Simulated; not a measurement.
# KI: band gap by functional

KI in the cubic space group Fm3̄m, a = 7.066 Å. Every run used the same cell, in Quantum ESPRESSO.

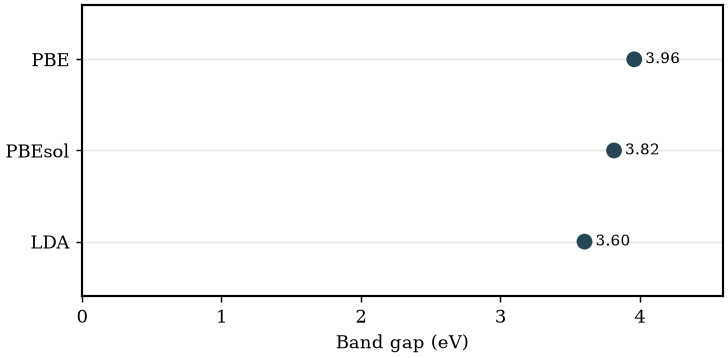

LDA gives the smallest gap, 3.60 eV, and PBE the largest, 3.96 eV. All place the band edges at Γ, so the gap is direct. Spin–orbit coupling is left out of all these runs; it would lower the gaps somewhat.

Unless a measurement is named, the values are calculated.

Wall times in the study that this comes from, which may hold more runs than are used here (LDA, KI, 2 atoms), on shared hosts:

| program | run | k-mesh | cutoff | dense mesh | hardware | runs | wall time |
| --- | --- | --- | --- | --- | --- | --- | --- |
| Quantum ESPRESSO's pw.x | SCF | 4×4×4 | 72 Ry | – | 8 MPI ranks of Intel Xeon 6975P-C (Granite Rapids) | 7 | 2.3 to 3.9 s each |
| Quantum ESPRESSO's pw.x | SCF | 6×6×6 | 72 Ry | – | 8 MPI ranks of Intel Xeon 6975P-C (Granite Rapids) | 2 | 2.6 to 4.1 s each |
| Quantum ESPRESSO's pw.x | states at fixed density | 16×16×16 | 72 Ry | 16×16×16 | 8 MPI ranks of Intel Xeon 6975P-C (Granite Rapids) | 1 | 25 s |
| Quantum ESPRESSO's pw.x | bands at fixed density | – | 72 Ry | – | 8 MPI ranks of Intel Xeon 6975P-C (Granite Rapids) | 8 | 1.9 to 19 s each |
| Quantum ESPRESSO's ph.x | phonons by linear response | 6×6×6 | 72 Ry | – | 8 MPI ranks of Intel Xeon 6975P-C (Granite Rapids) | 1 | 41 s |
| Quantum ESPRESSO's dynmat.x | zone-centre modes, IR and Raman | 6×6×6 | 72 Ry | – | 1 thread of Intel Xeon 6975P-C (Granite Rapids) | 2 | 0.65 to 0.71 s each |
| Quantum ESPRESSO's pw.x | SCF | 6×6×6 | 40 Ry | – | 8 MPI ranks of Intel Xeon 6975P-C (Granite Rapids) | 1 | 3.7 s |
| Quantum ESPRESSO's pw.x | states at fixed density | 14×14×14 | 40 Ry | 14×14×14 | 8 MPI ranks of Intel Xeon 6975P-C (Granite Rapids) | 1 | 12 s |
| Quantum ESPRESSO's pw.x | bands at fixed density | – | 40 Ry | – | 8 MPI ranks of Intel Xeon 6975P-C (Granite Rapids) | 1 | 8.8 s |
| Quantum ESPRESSO's pw.x | cell relaxation | 6×6×6 | 72 Ry | – | 8 MPI ranks of Intel Xeon 6975P-C (Granite Rapids) | 1 | 19 s |
| Quantum ESPRESSO's pw.x | states at fixed density | 14×14×14 | 72 Ry | 14×14×14 | 8 MPI ranks of Intel Xeon 6975P-C (Granite Rapids) | 1 | 13 s |
| Quantum ESPRESSO's pw.x | SCF | 6×6×6 | 43 Ry | – | 8 MPI ranks of Intel Xeon 6975P-C (Granite Rapids) | 1 | 2.3 s |
| Quantum ESPRESSO's pw.x | states at fixed density | 14×14×14 | 43 Ry | 14×14×14 | 8 MPI ranks of Intel Xeon 6975P-C (Granite Rapids) | 1 | 6.7 s |
| Quantum ESPRESSO's pw.x | bands at fixed density | – | 43 Ry | – | 8 MPI ranks of Intel Xeon 6975P-C (Granite Rapids) | 1 | 6.2 s |

Each time is that of one step. Some steps read the files of earlier runs, which need not all be listed here.

[This study's Quantum ESPRESSO runs used version 7.5.]
